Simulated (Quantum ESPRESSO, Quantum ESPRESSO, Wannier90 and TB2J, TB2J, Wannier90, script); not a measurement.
## CoO: do exchange couplings predict the energies of magnetic orders?

Aim: exchange couplings of CoO from a Wannier model, and a test of them on the energies of other orders.

Calculated with Quantum ESPRESSO, Wannier90 and TB2J; PBE with U = 3.5 eV on Co, plane waves, collinear spins.

**1. Set-up**

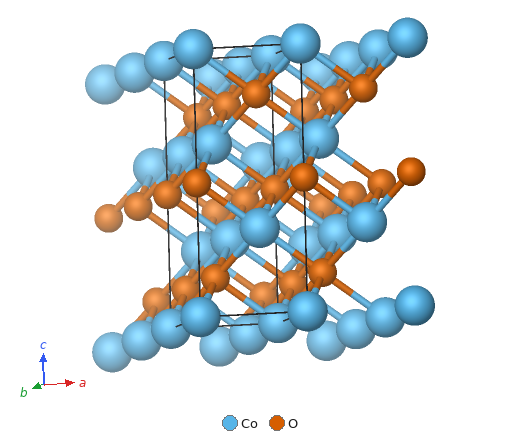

The cell as given, from a free direction (cobalt blue, oxygen orange). 2×3×1 cells are drawn. This picture shows the conventional cell, with its axes. Bonds to atoms that aren't drawn are left out. Some periodic images of atoms are drawn too.

Coordinates:

```cif
data_structure
_symmetry_space_group_name_H-M 'R-3m:H'
_symmetry_Int_Tables_number 166
_cell_length_a 3.0109
_cell_length_b 3.0109
_cell_length_c 7.3198
_cell_angle_alpha 90.000
_cell_angle_beta 90.000
_cell_angle_gamma 120.000
_cell_volume 57.47
loop_
_atom_site_label
_atom_site_type_symbol
_atom_site_symmetry_multiplicity
_atom_site_Wyckoff_symbol
_atom_site_fract_x
_atom_site_fract_y
_atom_site_fract_z
_atom_site_occupancy
Co1 Co 3 a 0.00000 0.00000 0.00000 1
O1 O 3 b 0.33333 0.66667 0.16667 1
```

The cell is taken from the Materials Project. The cell comes from a database of computed structures and need not be a phase that has been made.

**2. Self-consistent run**

Isotropic couplings come from the two spin channels of a collinear state, so this run has no spin–orbit coupling. It also sets the energy scale for the windows.

Starting order: parallel moments.

The input, scf.in:

```
&control
  calculation = 'scf', prefix = 'w', outdir = './tmp', pseudo_dir = './pseudo'
/
&system
  ibrav = 0, nat = 2, ntyp = 2
  ecutwfc = 82
  occupations = 'smearing', smearing = 'mv', degauss = 0.009996
  nbnd = 17
  nspin = 2
  starting_magnetization(1) = 0.265
/
&electrons
  conv_thr = 1e-09, mixing_beta = 0.4, mixing_mode = 'plain', electron_maxstep = 100
/
CELL_PARAMETERS angstrom
 1.50546954 0.86918325 2.43992691
 -1.50546954 0.86918325 2.43992691
 0.00000000 -1.73836649 2.43992691
ATOMIC_SPECIES
 Co 1.0 Co.upf
 O 1.0 O.upf
ATOMIC_POSITIONS crystal
 Co 0.00000000 0.00000000 0.00000000
 O 0.50000000 0.50000000 0.50000000
K_POINTS automatic
 6 6 6 0 0 0
HUBBARD ortho-atomic
 U Co-3d 3.5
```

The run is started by

```
$ OMP_NUM_THREADS=1 mpirun -n 4 pw.x -nk 4 -in scf.in > scf.out
```

Numbers of over 12 decimals in the logs are rounded to 6 here.

The log of the run:

```text
[excerpt: banner, timings and solver notes left out]
Program PWSCF v.7.5 starts
     bravais-lattice index     =            0
     lattice parameter (alat)  =       5.6613  a.u.
     unit-cell volume          =     129.2730 (a.u.)^3
     number of atoms/cell      =            2
     number of atomic types    =            2
     number of electrons       =        23.00
     number of Kohn-Sham states=           17
     kinetic-energy cutoff     =      82.0000  Ry
     charge density cutoff     =     328.0000  Ry
     scf convergence threshold =      1.0E-09
     mixing beta               =       0.4000
     number of iterations used =            8  plain     mixing
     Exchange-correlation= PBE
                           (   1   4   3   4   0   0   0)
     Hubbard projectors: ortho-atomic
     Hubbard parameters of DFT+U (Dudarev formulation) in eV:
     U(Co-3d) =  3.5000
     Internal variables: lda_plus_u =T, lda_plus_u_kind = 0
     Internal variables: orbital_resolved =F, hub_pot_fix =F, apply_U = F
     celldm(1)=   5.661350  celldm(2)=   0.000000  celldm(3)=   0.000000
     celldm(4)=   0.000000  celldm(5)=   0.000000  celldm(6)=   0.000000
     crystal axes: (cart. coord. in units of alat)
               a(1) = (   0.502517   0.290128   0.814434 )
               a(2) = (  -0.502517   0.290128   0.814434 )
               a(3) = (   0.000000  -0.580257   0.814434 )
     reciprocal axes: (cart. coord. in units 2 pi/alat)
               b(1) = (  0.994991  0.574458  0.409282 )
               b(2) = ( -0.994991  0.574458  0.409282 )
               b(3) = (  0.000000 -1.148917  0.409282 )
     PseudoPot. # 1 for Co read from file:
     ./pseudo/Co.upf
     Pseudo is Norm-conserving + core correction, Zval = 17.0
     Generated using ONCVPSP code by D. R. Hamann
     PseudoPot. # 2 for O  read from file:
     ./pseudo/O.upf
     Pseudo is Norm-conserving + core correction, Zval =  6.0
     Generated using ONCVPSP code by D. R. Hamann
     atomic species   valence    mass     pseudopotential
     Co               17.00     1.00000     Co( 1.00)
     O                 6.00     1.00000     O ( 1.00)
     Starting magnetic structure
     atomic species   magnetization
     Co              0.265
     O               0.000
     12 Sym. Ops., with inversion, found
[... cut ...]
    13.1742  13.5486  13.6647  16.8136  18.0126  20.8787  24.6542  26.5045
    29.1867
          k = 0.0000 0.7659 0.1364 (  1616 PWs)   bands (ev):
   -79.8435 -43.0651 -43.0539 -43.0354  -4.0101   7.9512   8.3826  10.0135
    13.0767  13.3568  13.7297  16.6634  17.5404  23.2093  23.6705  24.6414
    29.6581
          k = 0.8292 0.4787-0.2729 (  1622 PWs)   bands (ev):
   -79.8443 -43.0754 -43.0371 -43.0337  -4.1370   7.0446   9.4219   9.9405
    13.1202  13.5313  13.7465  17.3866  17.5255  21.1187  24.2427  26.5785
    28.8966
          k = 0.8292 0.2872-0.2046 (  1622 PWs)   bands (ev):
   -79.8435 -43.0698 -43.0478 -43.0374  -4.0069   7.7305   8.8033   9.7732
    13.2430  13.2685  13.6953  16.7587  17.3733  23.1219  23.6565  25.2731
    28.6350
          k = 0.0000 0.0000-0.6139 (  1622 PWs)   bands (ev):
   -79.8448 -43.0805 -43.0308 -43.0308  -4.1635   6.5102   9.8245   9.8245
    13.4909  13.4909  13.8138  18.0249  18.0249  19.5716  24.5050  28.1523
    28.1523
     the Fermi energy is    13.6060 ev
!    total energy              =    -338.94523487 Ry
     estimated scf accuracy    <          2.7E-10 Ry
     smearing contrib. (-TS)   =      -0.00119893 Ry
     internal energy E=F+TS    =    -338.94403594 Ry
     The total energy is F=E-TS. E is the sum of the following terms:
     one-electron contribution =    -152.11330818 Ry
     hartree contribution      =      90.89024424 Ry
     xc contribution           =     -64.48819919 Ry
     ewald contribution        =    -213.34335940 Ry
     Hubbard energy            =       0.11058659 Ry
     total magnetization       =     2.79 Bohr mag/cell
     absolute magnetization    =     2.81 Bohr mag/cell
     convergence has been achieved in  18 iterations
     XML data file, charge density, pseudopotentials, collected wavefunctions
     Called by init_run:
     Called by electrons:
     Called by c_bands:
     Called by *egterg:
     Called by h_psi:
                                        0.00s GPU  (     810 calls)
     General routines
     Parallel routines
     Hubbard U routines
=------------------------------------------------------------------------------=
   JOB DONE.
=------------------------------------------------------------------------------=
=------------------------------------------------------------------------------=
   JOB DONE.
=------------------------------------------------------------------------------=
```

Wall time 15 s (4 MPI ranks of Arm Neoverse V1, shared host); 58 s of CPU time.

Read from the output:

| Item | Value |
| --- | --- |
| Fermi energy | 13.61 eV |
| magnetization | 2.79 μB |
| absolute magnetization | 2.81 μB |

Spin moment in the sphere by atom:

```csv
atom,spin moment in the sphere (μB)
Co1,2.48
O2,0.21
```

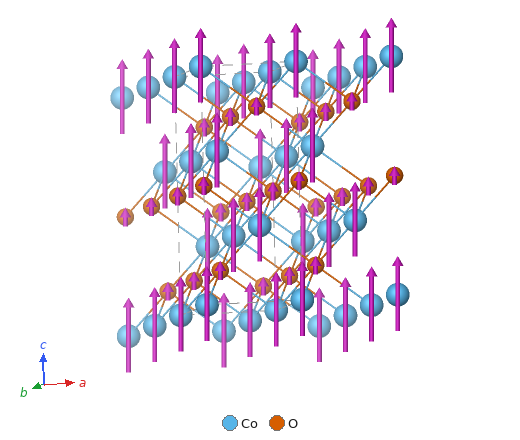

Spin moment in the sphere as arrows, the longest 2.48 μB. Up and down stand for the sign. Arrows give size and sign along the axis of quantisation, drawn up and down the page. Each arrow also spans its atom, so small moments look longer than they are. Bonds to atoms that aren't drawn are left out. 2×3×1 conventional cells are drawn. Some periodic images of atoms are drawn too.

The run ends ferromagnetic, in the typed pattern.

**3. States on the Wannier mesh**

This interface needs every point of a uniform mesh, without symmetry, and many empty states for the outer window.

The input, nscf.in:

```
&control
  calculation = 'nscf', prefix = 'w', outdir = './tmp', pseudo_dir = './pseudo', verbosity = 'low'
/
&system
  ibrav = 0, nat = 2, ntyp = 2
  ecutwfc = 82
  occupations = 'smearing', smearing = 'mv', degauss = 0.009996
  nbnd = 21
  nspin = 2
  starting_magnetization(1) = 0.265
  nosym = .true., noinv = .true.
/
&electrons
  conv_thr = 1e-09, mixing_beta = 0.4, mixing_mode = 'plain', electron_maxstep = 100, diago_full_acc = .true.
/
CELL_PARAMETERS angstrom
 1.50546954 0.86918325 2.43992691
 -1.50546954 0.86918325 2.43992691
 0.00000000 -1.73836649 2.43992691
ATOMIC_SPECIES
 Co 1.0 Co.upf
 O 1.0 O.upf
ATOMIC_POSITIONS crystal
 Co 0.00000000 0.00000000 0.00000000
 O 0.50000000 0.50000000 0.50000000
K_POINTS crystal
216
 0.0000000000 0.0000000000 0.0000000000 0.00462963
 0.0000000000 0.0000000000 0.1666666667 0.00462963
 0.0000000000 0.0000000000 0.3333333333 0.00462963
 ... (the rest of the uniform mesh)
HUBBARD ortho-atomic
 U Co-3d 3.5
```

The run is started by

```
$ OMP_NUM_THREADS=1 mpirun -n 4 pw.x -nk 4 -in nscf.in > nscf.out
```

The log of the run:

```text
[excerpt: banner, timings and solver notes left out]
[banner, memory and clock lines left out]
     bravais-lattice index     =            0
     lattice parameter (alat)  =       5.6613  a.u.
     unit-cell volume          =     129.2730 (a.u.)^3
     number of atoms/cell      =            2
     number of atomic types    =            2
     number of electrons       =        23.00
     number of Kohn-Sham states=           21
     kinetic-energy cutoff     =      82.0000  Ry
     charge density cutoff     =     328.0000  Ry
[...]
0.000 -0.283  0.000 -0.000  0.527
     Number of occupied Hubbard levels =    7.3799
     Atomic wfc used for Hubbard projectors are orthogonalized
     Starting wfcs are   14 randomized atomic wfcs +    7 random wfcs
     Band Structure Calculation
     End of band structure calculation
     Number of k-points >= 100: set verbosity='high' to print the bands.
     the Fermi energy is    13.6059 ev
     (compare with:    13.6060 eV, computed in scf)
     XML data file, pseudopotentials, collected wavefunctions
                                        0.00s GPU  (    3628 calls)
     Hubbard U routines
     Hubbard U routines
```

It took 40 s on 4 MPI ranks.

**4. The interface to Wannier90, spin up**

Overlaps and projections are written for Wannier90; the same call with spin_component = 'down' serves the other channel.

The input, pw2wan.in:

```
&inputpp
  outdir = './tmp', prefix = 'w', seedname = 'w_up'
  write_mmn = .true., write_amn = .true., spin_component = 'up'
/
```

The run is started by

```
$ OMP_NUM_THREADS=1 mpirun -n 4 pw2wannier90.x -in pw2wan.in > pw2wannier90_up.out
```

The log of the run:

```text
[excerpt: banner, timings and solver notes left out]
[banner, memory and clock lines left out]
     Reading nscf_save data
     ./tmp/w.save/
     IMPORTANT: XC functional enforced from input :
     Exchange-correlation= PBE
                           (   1   4   3   4   0   0   0)
     Any further DFT definition will be discarded
     Please, verify this is what you really want
     Reading collected, re-writing distributed wavefunctions
      Spin CASE ( up )
  Wannier mode is: standalone
  -----------------
  *** Reading nnkp
  -----------------
[...]
0.000000    0.000000    0.000000  2  2  1    1.000000
[... cut ...]
  Reading data about k-point neighbours
  All neighbours are found
  Opening pp-files
  *** Compute  A projections
  Number of local k points =      432
     431     432
  AMN calculated
  ---------------
  *** Compute  M
  ---------------
  Number of local k points =      432
     431     432
  MMN calculated
  *** Orbital terms are not computed
  *** SHC terms are not computed
  ----------------
  *** Write bands
  ----------------
  *** Plot info is not printed
  *** Parity info is not printed
  ------------
  *** Stop pp
  ------------
     Internal routines:
     Internal routines:
```

The job ended after 13 s (4 MPI ranks).

**5. Wannier90, spin up**

The subspace is chosen for smoothness across the zone with the frozen states kept; with no localisation steps the functions are the projections of the trial orbitals on that subspace.

The input, w_up.win:

```
num_wann = 10
num_bands = 17
exclude_bands = 1-4
dis_win_max = 35.96
dis_froz_max = 16.61
dis_num_iter = 200
dis_conv_tol = 1e-7
dis_mix_ratio = 0.8
num_iter = 0
conv_tol = 1e-6
conv_window = 4
num_print_cycles = 50
guiding_centres = true
write_hr = true
write_xyz = true
begin projections
f=0.000000,0.000000,0.000000:s;d
f=0.500000,0.500000,0.500000:s;p
end projections
begin unit_cell_cart
ang
 1.50546954 0.86918325 2.43992691
 -1.50546954 0.86918325 2.43992691
 0.00000000 -1.73836649 2.43992691
end unit_cell_cart
begin atoms_frac
Co 0.00000000 0.00000000 0.00000000
O 0.50000000 0.50000000 0.50000000
end atoms_frac
mp_grid = 6 6 6
begin kpoints
 0.0000000000 0.0000000000 0.0000000000
 0.0000000000 0.0000000000 0.1666666667
 0.0000000000 0.0000000000 0.3333333333
 ... (the rest of the uniform mesh)
end kpoints
```

The run is started by

```
$ OMP_NUM_THREADS=1 mpirun -n 4 wannier90.x w_up > wannier90_up.out
```

The log of the run:

```text
[excerpt: banners, tables of k-points and intermediate centres left out]
                                    SYSTEM
                                    ------
                              Lattice Vectors (Ang)
                    a_1     1.505470   0.869183   2.439927
                    a_2    -1.505470   0.869183   2.439927
                    a_3     0.000000  -1.738366   2.439927
                   Unit Cell Volume:      19.15629  (Ang^3)
                        Reciprocal-Space Vectors (Ang^-1)
                    b_1     2.086786   1.204806   0.858384
[...]
 All done: wannier90 exiting
```

Numbers from this step:

```
gauge-invariant spread : 5.672 Å²
diagonal spread        : 0 Å²
off-diagonal spread    : 1.513 Å²
total spread           : 7.185 Å²
```

Interpolated by postw90 (geninterp) along a path through the zone, the model misses the run's bands near the Fermi energy by 3 meV r.m.s. (10 meV at most).

**6. Wannier90, spin down**

w_dn.win is the same file as w_up.win; the overlaps are those of the other spin channel.

The run is started by

```
$ OMP_NUM_THREADS=1 mpirun -n 4 wannier90.x w_dn > wannier90_dn.out
```

The log of the run:

```text
[excerpt: banners, tables of k-points and intermediate centres left out]
                                    SYSTEM
                                    ------
                              Lattice Vectors (Ang)
                    a_1     1.505470   0.869183   2.439927
                    a_2    -1.505470   0.869183   2.439927
                    a_3     0.000000  -1.738366   2.439927
                   Unit Cell Volume:      19.15629  (Ang^3)
                        Reciprocal-Space Vectors (Ang^-1)
                    b_1     2.086786   1.204806   0.858384
[...]
 All done: wannier90 exiting
```

Read from the output:

* gauge-invariant spread: 5.871 Å²
* diagonal spread: 0 Å²
* off-diagonal spread: 1.522 Å²
* total spread: 7.393 Å²

Interpolated by postw90 (geninterp) along a path through the zone, the model misses the run's bands near the Fermi energy by 1.3 meV r.m.s. (4.9 meV at most).

**7. Couplings by TB2J, mesh 9×9×9**

TB2J builds Green's functions from the two spin models and rotates the on-site exchange splitting of each magnetic atom.

The run is started by

```
$ OMP_NUM_THREADS=1 wann2J.py --posfile POSCAR --efermi 13.6060 --kmesh 9 9 9 --elements Co --prefix_up w_up --prefix_down w_dn --emin -20.6 --nz 60 --rcut 8 --np 1 --output_path TB2J_results > tb2j.out
```

The log of the run:

```text
TB2J version 0.9.22
Copyright (C) 2018-2026  TB2J group.
This software is distributed with the 2-Clause BSD License, without any warranty. For more details, see the LICENSE file delivered with this software.
Reading atomic structure from file ./POSCAR.
Reading Wannier90 hamiltonian: spin up.
Reading Wannier90 hamiltonian: spin down.
Starting to calculate exchange.
Using CPU for calculation.
starting to prepare eigenvalues and eigenvectors for 729 k-points...
Finished preparing eigenvalues and eigenvectors.
starting to prepare eigenvalues and eigenvectors for 729 k-points...
Finished preparing eigenvalues and eigenvectors.
A gap is found at -19.929574, set emin to it.
Green's function Calculation started.
All calculation finished. The results are in TB2J_results directory.
```

The first shells (meV; mean, least and largest); the sums below use all pairs:

```csv
pair,distance (Å),pairs,mean,least,largest
Co-Co,2.996,6,1.12,1.11,1.15
Co-Co,3.011,6,0.224,0.212,0.248
Co-Co,4.247,6,-2.97,-3.06,-2.93
Co-Co,5.180,6,0.0145,0.0132,0.0152
Co-Co,5.206,12,-0.00140,-0.0064,0.0014
Co-Co,5.215,6,0.0365,0.0358,0.0368
Co-Co,5.992,6,0.0792,0.0734,0.0908
Co-Co,6.022,6,0.0961,0.0881,0.112
```

A run on the coarser mesh 7×7×7 gave 0.825 meV for the first shell, so the couplings aren't converged in the mesh.

(Part 1 of 2 ends here.)

[Logs and program files are shortened in this print: banners, set-up blocks, solver, clock and traceback lines can be left out without a mark of their own.]

[Logs are printed without paths, hosts, clocks, repeated set-up lines and the standing remarks that a program may print on its own settings, such as how far it seeks lower states.]

[Hosts, paths, dates, database ids (printed as entryN), source tags and the programs' standing remarks are cut or masked in the printed files.]

[Where a cell is said to come from a database of computed structures, the database is the Materials Project.]

[Lattice constants of own cells that a recipe calls measured were typed without a cited source.]
